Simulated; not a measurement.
# Relaxation around Se on the F site in MgF₂

Se on the F site in MgF₂, a crystal with space group P4₂/mnm: charge state +1, in a supercell of 72 atoms whose total spin moment was set to 2 μB. The atoms were relaxed with PBEsol.

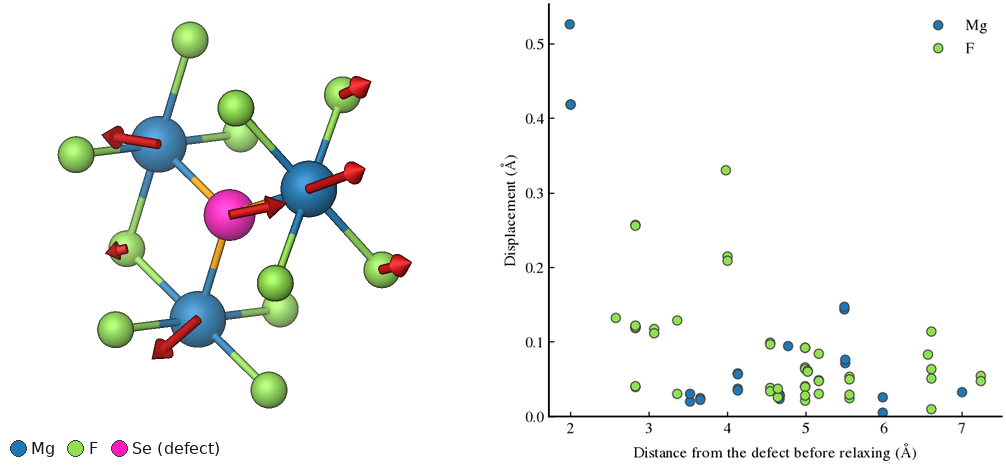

Left: the surroundings of the defect before relaxing, with arrows 3 times as long as the displacements. Right: how far each other atom moves.

The nearest neighbours of the Se atom are three Mg. Their distance from it grows from 2.00 to 2.47 Å on average. They don't all do so alike: afterwards they lie between 2.36 and 2.53 Å away. Se itself leaves the site's centre by 0.34 Å. The largest displacement of another atom is 0.53 Å; beyond 4.6 Å, half the shortest distance between a defect and its periodic image, no atom moves by more than 0.15 Å.

Run time: 7.1 min on 4 threads of Arm Neoverse V1, shared host (relaxation of atoms, PBEsol, spin-polarised, Mg24SeF47, 72 atoms, charge +1, k-mesh 1×1×1, cutoff 420 eV).
